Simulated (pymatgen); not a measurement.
# RbHS: powder lines of still and of vibrating atoms

RbHS in the monoclinic space group P2₁/m; a = 4.585 Å, b = 5.145 Å, c = 6.900 Å and β = 101.6° (computed by DFT). The lines were computed for Cu Kα radiation (1.5418 Å) by kinematic theory, once with the atoms at rest and then with B factors that average 1.86 Å², 3.71 Å² and 7.43 Å². Each pattern is scaled to its strongest line; the right panel compares each line with its height for atoms at rest, relative to the line at the lowest angle.

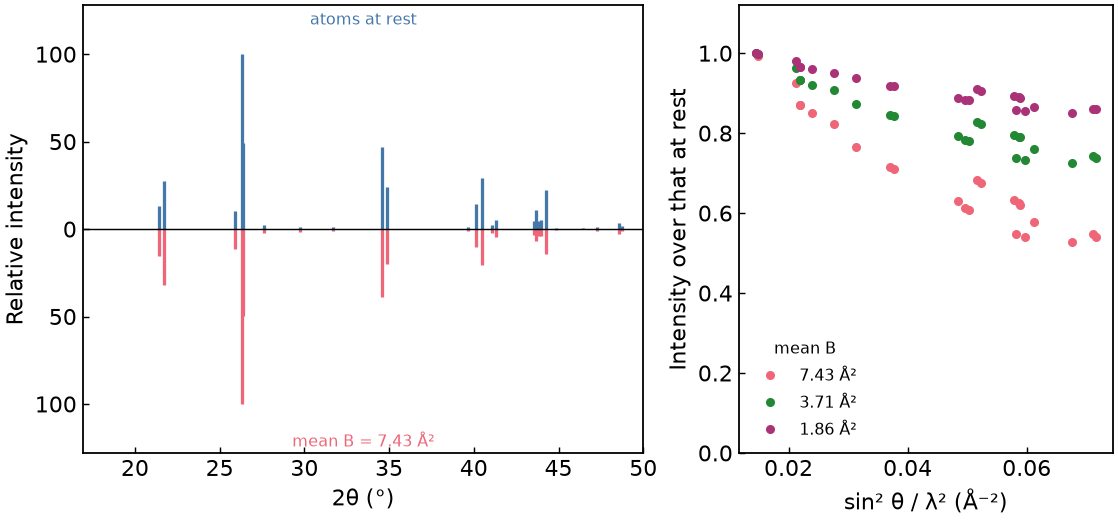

Thermal motion leaves every line where it is and weakens it by exp(−2B sin² θ/λ²), the more the higher the angle. (103) at 48.72°, the line at the highest angle that all runs share, keeps 54 % of its intensity when B averages 7.43 Å², measured against (101̄) at 21.44°. The formula with that mean B gives 43 %. The difference comes from the atoms' unlike B factors, which weigh differently in each line. The structure is taken as given: this run doesn't tell whether it is the form that the compound takes at room conditions.

Run times and hardware (pymatgen, X-ray powder pattern, RbHS): 4 runs, 1.4 to 1.5 s each, on 1 thread of Arm Neoverse V1, shared host.
